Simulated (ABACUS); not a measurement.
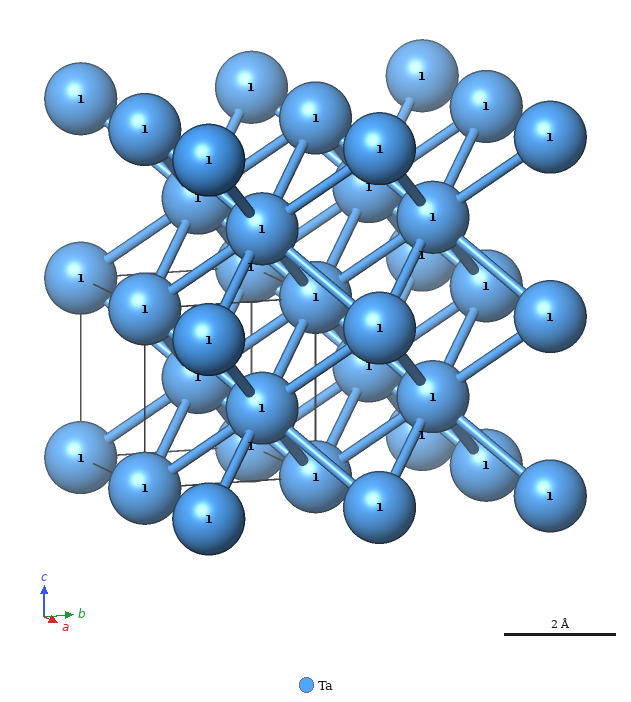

Figure 1. The structure as given in the input (ball-and-stick view of the cell 2 times as large as that of the calculation, set on its symmetry axes, repeated 2 × 2 × 2, seen slightly off an axis; atoms are numbered from 1 in the order of the input).

**Band-structure run of Ta**

The run: band-structure run of Ta (Im-3m, 1 atom in the cell). Method and program: Kohn-Sham DFT of a periodic cell, PBEsol, PseudoDojo NC SR 0.5 PBE stringent, no spin polarisation (ABACUS 3.10.1).

The structure derives from an entry of the Crystallography Open Database. It belongs to a series of runs on one base structure; here: bands on the converged density.

**Input**
```
INPUT_PARAMETERS
suffix              Ta
calculation         nscf
basis_type          lcao
pseudo_dir          ./
orbital_dir         ./
symmetry            -1
dft_functional      pbesol
ecutwfc             132.0
pseudo_rcut         10
nspin               1
nbands              24
ks_solver           genelpa
smearing_method     fd
smearing_sigma      0.00367493
scf_thr             1e-07
scf_nmax            100
mixing_type         broyden
mixing_beta         0.7
init_chg            file
out_band            1
```

**File STRU**
```
ATOMIC_SPECIES
Ta 180.9479 Ta.upf

NUMERICAL_ORBITAL
Ta_confined-atom_7au_3s2p2d2f.orb

LATTICE_CONSTANT
1.8897261246

LATTICE_VECTORS
-1.6512800000 1.6512800000 1.6512800000
1.6512800000 -1.6512800000 1.6512800000
1.6512800000 1.6512800000 -1.6512800000

ATOMIC_POSITIONS
Direct

Ta
0.0
1
0.0000000000 0.0000000000 0.0000000000 1 1 1
```

**File KPT**
```
K_POINTS
8
Line
0.00000000 0.00000000 0.00000000 10 // G
0.50000000 -0.50000000 0.50000000 10 // H
0.00000000 0.00000000 0.50000000 10 // N
0.00000000 0.00000000 0.00000000 10 // G
0.25000000 0.25000000 0.25000000 10 // P
0.50000000 -0.50000000 0.50000000 1 // H
0.25000000 0.25000000 0.25000000 10 // P
0.00000000 0.00000000 0.50000000 1 // N
```

Hardware: 4 threads of Intel Xeon (Sapphire Rapids), 16 GiB of memory available, shared host.

Launched with:
```bash
OMP_NUM_THREADS=1 mpirun -np 4 abacus > log
```

**The program's output**
```
ABACUS v3.10.1

               Atomic-orbital Based Ab-initio Computation at UStc

 ------------------------------------------------------------------------------------

 READING GENERAL INFORMATION
                           global_out_dir = OUT.Ta/
                           global_in_card = INPUT
                               pseudo_dir = ./
                              orbital_dir = ./
                                    DSIZE = 4
                                    GSIZE = 1

 READING UNITCELL INFORMATION
                                    ntype = 1
                  lattice constant (Bohr) = 1.88973
              lattice constant (Angstrom) = 1

 READING ATOM TYPE 1
                               atom label = Ta
                      L=0, number of zeta = 3
                      L=1, number of zeta = 2
                      L=2, number of zeta = 2
                      L=3, number of zeta = 2
             number of atom for this type = 1

                        TOTAL ATOM NUMBER = 1
DIRECT COORDINATES
    atom                   x                   y                   z     mag                  vx                  vy                  vz
taud_Ta1            0.0000000000        0.0000000000        0.0000000000  0.0000        0.0000000000        0.0000000000        0.0000000000

                          Volume (Bohr^3) = 121.54
                             Volume (A^3) = 18.0103

 Lattice vectors: (Cartesian coordinate: in unit of a_0)
             -1.65128            +1.65128            +1.65128
             +1.65128            -1.65128            +1.65128
             +1.65128            +1.65128            -1.65128
 Reciprocal vectors: (Cartesian coordinate: in unit of 2 pi/a_0)
                   +0           +0.302795           +0.302795
            +0.302795                  +0           +0.302795
            +0.302795           +0.302795                  +0
 The esolver type has been set to : ksdft_lcao

                PAO radial cut off (Bohr) = 10

 Read in pseudopotential file is Ta.upf
                     pseudopotential type = NC
          exchange-correlation functional = PBE
                 nonlocal core correction = 1
                        valence electrons = 27
                                     lmax = 3
                           number of zeta = 5
                     number of projectors = 8
                           L of projector = 0
                           L of projector = 0
                           L of projector = 1
                           L of projector = 1
                           L of projector = 2
                           L of projector = 2
                           L of projector = 3
                           L of projector = 3
 XC functional updated to : pbesol
          exchange-correlation functional = PBESOL
     initial pseudo atomic orbital number = 17

 SETUP THE ELECTRONS NUMBER
            electron number of element Ta = 27
      total electron number of element Ta = 27
            AUTOSET number of electrons:  = 27
                           occupied bands = 14
                                   NLOCAL = 33
                                   NBANDS = 24
                                   NBANDS = 24
                                   NLOCAL = 33

%%%%%%%%%%%%%%%%%%%%%%%%%%%%%%%%%%%%%%%%%%%%%%%%%%%%%%%%%%%%%%%%%%%%%%%%%%%%%%%%%%%%%%%%%%%%%%%%%%%%%%%%%%
 Warning: the number of valence electrons in pseudopotential > 5 for Ta: [Xe] 4f14 5d3 6s2
 Pseudopotentials with additional electrons can yield (more) accurate outcomes, but may be less efficient.
 If you're confident that your chosen pseudopotential is appropriate, you can safely ignore this warning.
%%%%%%%%%%%%%%%%%%%%%%%%%%%%%%%%%%%%%%%%%%%%%%%%%%%%%%%%%%%%%%%%%%%%%%%%%%%%%%%%%%%%%%%%%%%%%%%%%%%%%%%%%%

 SETUP THE PLANE WAVE BASIS
 energy cutoff for charge/potential (unit:Ry) = 528
            fft grid for charge/potential = [ 40, 40, 40 ]
                        fft grid division = [ 5, 5, 5 ]
        big fft grid for charge/potential = [ 8, 8, 8 ]
                                     nbxx = 128
                                     nrxx = 16000

 SETUP PLANE WAVES FOR CHARGE/POTENTIAL
                    number of plane waves = 24883
                         number of sticks = 1151

 PARALLEL PW FOR CHARGE/POTENTIAL
     PROC   COLUMNS(POT)             PW
        1            288           6222
        2            287           6219
        3            288           6221
        4            288           6221
 --------------- sum -------------------
        4           1151          24883
                            number of |g| = 238
                                  max |g| = 47.6762
                                  min |g| = 0.18337

----------- Double Check Mixing Parameters Begin ------------
mixing_type: broyden
mixing_beta: 0.7
mixing_gg0: 1
mixing_gg0_min: 0.1
mixing_ndim: 8
----------- Double Check Mixing Parameters End ------------

 SETUP K-POINTS
                                    nspin = 1
                                   nkstot = 62
K-POINTS DIRECT COORDINATES
 KPOINTS    DIRECT_X    DIRECT_Y    DIRECT_Z  WEIGHT
       1  0.00000000  0.00000000  0.00000000  1.0000
       2  0.05000000 -0.05000000  0.05000000  1.0000
       3  0.10000000 -0.10000000  0.10000000  1.0000
       4  0.15000000 -0.15000000  0.15000000  1.0000
       5  0.20000000 -0.20000000  0.20000000  1.0000
       6  0.25000000 -0.25000000  0.25000000  1.0000
       7  0.30000000 -0.30000000  0.30000000  1.0000
       8  0.35000000 -0.35000000  0.35000000  1.0000
       9  0.40000000 -0.40000000  0.40000000  1.0000
      10  0.45000000 -0.45000000  0.45000000  1.0000
      11  0.50000000 -0.50000000  0.50000000  1.0000
      12  0.45000000 -0.45000000  0.50000000  1.0000
      13  0.40000000 -0.40000000  0.50000000  1.0000
      14  0.35000000 -0.35000000  0.50000000  1.0000
      15  0.30000000 -0.30000000  0.50000000  1.0000
      16  0.25000000 -0.25000000  0.50000000  1.0000
      17  0.20000000 -0.20000000  0.50000000  1.0000
      18  0.15000000 -0.15000000  0.50000000  1.0000
      19  0.10000000 -0.10000000  0.50000000  1.0000
      20  0.05000000 -0.05000000  0.50000000  1.0000
      21  0.00000000  0.00000000  0.50000000  1.0000
      22  0.00000000  0.00000000  0.45000000  1.0000
      23  0.00000000  0.00000000  0.40000000  1.0000
      24  0.00000000  0.00000000  0.35000000  1.0000
      25  0.00000000  0.00000000  0.30000000  1.0000
      26  0.00000000  0.00000000  0.25000000  1.0000
      27  0.00000000  0.00000000  0.20000000  1.0000
      28  0.00000000  0.00000000  0.15000000  1.0000
      29  0.00000000  0.00000000  0.10000000  1.0000
      30  0.00000000  0.00000000  0.05000000  1.0000
[... 32 further k points ...]

           k-point number in this process = 62
       minimum distributed K point number = 62

[... K-POINTS CARTESIAN COORDINATES: 62 rows ...]

[... K-POINTS DIRECT COORDINATES: 62 rows ...]

 SETUP PLANE WAVES FOR WAVE FUNCTIONS
     energy cutoff for wavefunc (unit:Ry) = 132
              fft grid for wave functions = [ 40, 40, 40 ]
                    number of plane waves = 4093
                         number of sticks = 345

 PARALLEL PW FOR WAVE FUNCTIONS
     PROC   COLUMNS(POT)             PW
        1             86           1023
        2             86           1023
        3             86           1023
        4             87           1024
 --------------- sum -------------------
        4            345           4093

 SET NONLOCAL PSEUDOPOTENTIAL PROJECTORS
 max number of nonlocal projetors among all species is 8

 -------------------------------------------
 NONSELF-CONSISTENT
 -------------------------------------------

 SETUP SEARCHING RADIUS FOR PROGRAM TO SEARCH ADJACENT ATOMS
                  longest orb rcut (Bohr) = 7
   longest nonlocal projector rcut (Bohr) = 2.34
                     search radius (Bohr) = 18.7
              searching radius is (Bohr)) = 18.7
         searching radius unit is (Bohr)) = 1.89
                         PeriodicBoundary = 1
                        Radius(unit:lat0) = 9.89
                                   glayer = [ 6, 6, 6 ]
                             glayer_minus = [ 5, 5, 5 ]

Find the coordinate range of the input atom(unit:lat0).
                                  min_tau = [ -24.8, -24.8, -24.8 ]
                                  max_tau = [ 24.8, 24.8, 24.8 ]
                                BoxNumber = [ 11, 11, 11 ]

 SETUP EXTENDED REAL SPACE GRID FOR GRID INTEGRATION
                          real space grid = [ 40, 40, 40 ]
                 big cell numbers in grid = [ 8, 8, 8 ]
             meshcell numbers in big cell = [ 5, 5, 5 ]
                        extended fft grid = [ 13, 13, 13 ]
                dimension of extened grid = [ 35, 35, 35 ]
                            UnitCellTotal = 125
              Atom number in sub-FFT-grid = 1
    Local orbitals number in sub-FFT-grid = 33
                                ParaV.nnr = 43061
                                 init_chg = file
 try to read charge from file
 Read in the charge density: OUT.Ta//Ta-CHARGE-DENSITY.restart

 LCAO ALGORITHM --------------- ION=   1  ELEC=   1--------------------------------
[... levels at 62 k points of this process ...]

 Density error is 0.00000000000
----------------------------------------------------------
     Energy           Rydberg                 eV
----------------------------------------------------------
 E_KohnSham     -647.5856372007      -8810.8546088903
 E_KS(sigma->0) -647.5848574663      -8810.8440000594
 E_Harris       -647.5856372007      -8810.8546088903
 E_band         1.2642324697         17.2007651841
 E_one_elec     -310.1450881037      -4219.7404049222
 E_Hartree      191.7407673814       2608.7669752789
 E_xc           -104.0829328923      -1416.1209518867
 E_Ewald        -425.0968241173      -5783.7390096986
 E_entropy(-TS) -0.0015594688        -0.0212176618
 E_descf        0.0000000000         0.0000000000
 E_exx          0.0000000000         0.0000000000
 E_Fermi        1.7610221246         23.9599351991
----------------------------------------------------------

 charge density convergence is achieved
 final etot is -8810.8546089 eV
 EFERMI = 23.959935199 eV

 STATE ENERGY(eV) AND OCCUPATIONS    NSPIN == 1
 1/62 kpoint (Cartesian) = 0.0000 0.0000 0.0000 (781 pws)
       1       -44.3094      0.0322581
       2       -9.94514      0.0322581
       3       -9.94514      0.0322581
       4       -9.94514      0.0322581
       5        4.46681      0.0322581
       6        4.46681      0.0322581
       7        4.46681      0.0322581
       8        4.49899      0.0322581
       9        4.49963      0.0322581
      10        4.49963      0.0322581
      11        4.49963      0.0322581
      12        15.3804      0.0322581
      13        24.0080     0.00892181
      14        24.0080     0.00892181
      15        24.0080     0.00892181
      16        27.2774    4.93478e-31
      17        27.2774    4.93478e-31
      18        38.0367        0.00000
      19        38.0367        0.00000
      20        38.0367        0.00000
      21        51.5530        0.00000
      22        51.5530        0.00000
      23        51.5530        0.00000
      24        53.6851        0.00000

 2/62 kpoint (Cartesian) = 0.0000 0.030280 0.0000 (778 pws)
       1       -44.3040      0.0322581
       2       -9.98742      0.0322581
       3       -9.96404      0.0322581
       4       -9.96404      0.0322581
       5        4.46574      0.0322581
       6        4.46893      0.0322581
       7        4.46893      0.0322581
       8        4.49620      0.0322581
       9        4.49958      0.0322581
      10        4.50075      0.0322581
      11        4.50075      0.0322581
      12        15.6032      0.0322581
      13        23.9759      0.0135750
      14        23.9759      0.0135750
      15        24.1113     0.00149139
      16        26.9091    7.81095e-28
      17        27.4193    2.89249e-32
      18        38.4365        0.00000
      19        38.4365        0.00000
      20        38.4620        0.00000
      21        48.0559        0.00000
      22        51.3864        0.00000
      23        51.3864        0.00000
      24        54.0818        0.00000

 3/62 kpoint (Cartesian) = 0.0000 0.060559 0.0000 (787 pws)
       1       -44.2886      0.0322581
       2       -10.1027      0.0322581
       3       -10.0193      0.0322581
       4       -10.0193      0.0322581
       5        4.46348      0.0322581
       6        4.47431      0.0322581
       7        4.47431      0.0322581
       8        4.48706      0.0322581
       9        4.50101      0.0322581
      10        4.50367      0.0322581
      11        4.50367      0.0322581
      12        16.2446      0.0322581
      13        23.9188      0.0224127
      14        23.9188      0.0224127
      15        24.4197    3.27314e-06
      16        25.9721    1.07416e-19
      17        27.7782    2.20591e-35
      18        39.5252        0.00000
      19        39.5727        0.00000
      20        39.5727        0.00000
      21        44.4196        0.00000
      22        50.7090        0.00000
      23        50.7090        0.00000
      24        55.5246        0.00000

 4/62 kpoint (Cartesian) = 0.0000 0.090839 0.0000 (792 pws)
       1       -44.2650      0.0322581
       2       -10.2612      0.0322581
       3       -10.1063      0.0322581
       4       -10.1063      0.0322581
       5        4.46248      0.0322581
       6        4.47510      0.0322581
       7        4.48140      0.0322581
       8        4.48140      0.0322581
       9        4.50261      0.0322581
      10        4.50678      0.0322581
      11        4.50678      0.0322581
      12        17.2247      0.0322581
      13        23.9326      0.0204262
      14        23.9326      0.0204262
      15        24.7686    3.05433e-09
      16        24.9267    1.29239e-10
      17        28.1766    7.64847e-39
      18        40.8268        0.00000
      19        40.8286        0.00000
      20        41.2652        0.00000
      21        41.2652        0.00000
      22        49.2205        0.00000
      23        49.2205        0.00000
      24        58.0507        0.00000

 5/62 kpoint (Cartesian) = 0.0000 0.12112 0.0000 (796 pws)
       1       -44.2361      0.0322581
       2       -10.4270      0.0322581
       3       -10.2173      0.0322581
       4       -10.2173      0.0322581
       5        4.46390      0.0322581
       6        4.46562      0.0322581
       7        4.48972      0.0322581
       8        4.48972      0.0322581
       9        4.50418      0.0322581
      10        4.50816      0.0322581
      11        4.50816      0.0322581
      12        18.4082      0.0322581
      13        23.5228      0.0322529
      14        24.1145     0.00140108
      15        24.1145     0.00140108
      16        25.6151    1.35632e-16
      17        28.4274    5.06677e-41
      18        38.5781        0.00000
      19        42.1106        0.00000
      20        43.0115        0.00000
      21        43.0115        0.00000
      22        47.4631        0.00000
      23        47.4631        0.00000
      24        56.3283        0.00000

 6/62 kpoint (Cartesian) = 0.0000 0.15140 0.0000 (785 pws)
       1       -44.2053      0.0322581
       2       -10.5693      0.0322581
       3       -10.3420      0.0322581
       4       -10.3420      0.0322581
       5        4.45763      0.0322581
       6        4.47492      0.0322581
       7        4.49945      0.0322581
       8        4.49945      0.0322581
       9        4.50625      0.0322581
      10        4.50761      0.0322581
      11        4.50761      0.0322581
      12        19.5785      0.0322581
      13        22.3650      0.0322581
      14        24.5314    3.50912e-07
      15        24.5314    3.50912e-07
      16        26.4532    7.12308e-24
      17        28.2743    1.08232e-39
      18        38.0078        0.00000
      19        42.6798        0.00000
      20        42.6798        0.00000
      21        43.2776        0.00000
      22        48.0444        0.00000
      23        48.0444        0.00000
      24        53.7268        0.00000

[... levels at 56 further k points ...]

 --------------------------------------------
 !FINAL_ETOT_IS -8810.854608890269 eV
 --------------------------------------------

 Output bands in file: OUT.Ta/BANDS_1.dat
```

**Summary**

```csv
quantity,value
outcome,converged
space group (tolerance 0.01 Å),Im-3m (229)
electrons treated,27
Fermi energy of the self-consistent step,23.317 eV
wall time,0.77 s (CPU time 2.8 s)
peak memory,0.36 GiB
```

Points of doubt noted for this run: home made orbitals. Spin–orbit coupling is left out, which matters for Ta.
